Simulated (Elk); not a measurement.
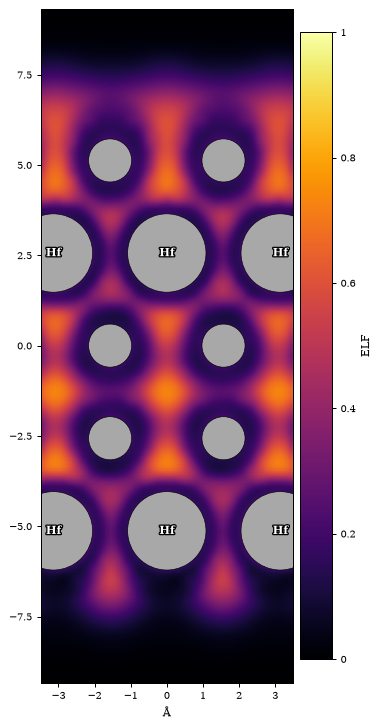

The picture shows: Hf (slab). ELF on the (100) plane of the calculation cell, a cut from vacuum to vacuum. Grey discs cover the atomic cores.

Not relaxed (largest force 0.7 eV/Å).

All numbers below come from Elk 11.2.3 (patched build), Kohn-Sham DFT of a periodic cell, PBE, APW+lo.

```xyz
5
Lattice="3.1396 0.0000 0.0000 -1.5698 2.7189 0.0000 0.0000 0.0000 25.2537" Properties=species:S:1:pos:R:3 pbc="T T T"
Hf    1.5698    0.9063    7.5001
Hf    0.0000    1.8126   10.0634
Hf    0.0000    0.0000   12.6269
Hf    1.5698    0.9063   15.1904
Hf    0.0000    1.8126   17.7536
```

What do the fields say about this system?

The plane passes through Hf nuclei.
Atoms just off the plane (Hf, 0.9 Å away) can leave unmarked features too.
Hf–Hf (3.14 Å): the ELF is about 0.25 at the midpoint (no localised pair shows between them).

The PBE single point behind this (5 atoms in its input) took 52 s of wall time on 8 threads of Arm Neoverse V1. Command: `OMP_NUM_THREADS=8 elk`. The host was shared with other jobs.
